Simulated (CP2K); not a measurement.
# TaCo: what the fields show

```
CELL_PARAMETERS angstrom
3.06840 0.00000 0.00000
0.00000 3.06840 0.00000
0.00000 0.00000 3.06840
ATOMIC_POSITIONS crystal
Ta 0.01433 0.00000 0.00856
Co 0.50656 0.49744 0.48216
```

Space group P1; a structure from a database of computed crystals, not necessarily the ambient phase; changed on purpose from its base cell (atoms moved at random by about 0.05 A); not relaxed (largest force 0.5 eV/Å); computed pressure about 2 GPa in this cell; spin-polarised.

Level of theory: CP2K 2026.2, Kohn-Sham DFT of a periodic cell, PBE, GTH-PBE with UZH-TZVP basis (short-range sets on d metals).

In a pseudopotential calculation such maps are meaningful between the atoms, not at the nuclei.

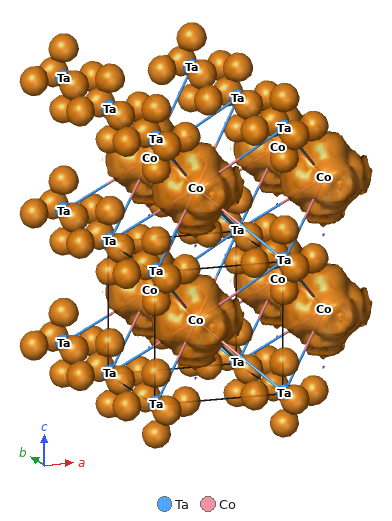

Figure 1. Isosurfaces of the magnetisation density (up minus down) at +0.05 (orange) and −0.05 e/Å³ (purple), seen slightly off an axis. Sticks mark near contacts.

### Describe the spin distribution.

The spin density sits on Co: +1.5 μB in one cell of 2 atoms, with smaller moments on other sites: Ta (up to +0.30 μB): parallel moments (a ferromagnetic arrangement) in this solution. The cell of the calculation (2 atoms) carries 1.8 μB of net spin moment.

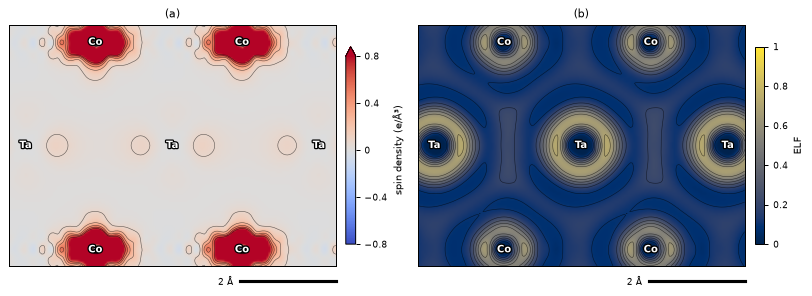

Figure 2. (a) spin density; (b) electron localisation function of the up spins on the (110) plane of the cell of the magnetic structure.

### Read the bonding off the picture.

The plane passes through Ta and Co nuclei.
Ta–Co (2.60 Å): the ELF is about 0.15 at the midpoint.
Ta–Co (2.70 Å): the ELF is about 0.10 at the midpoint.
The features right at Ta and Co lie inside the core regions, where the map follows smoothed inner orbitals and isn't to be read closely.

The PBE single point behind this (2 atoms in its input) took 4.4 min on one thread of Intel Xeon 6975P-C (Granite Rapids). Launch command: `OMP_NUM_THREADS=1 cp2k.psmp -i taco_scf.inp -o taco_scf.out`. The host was shared with other jobs.
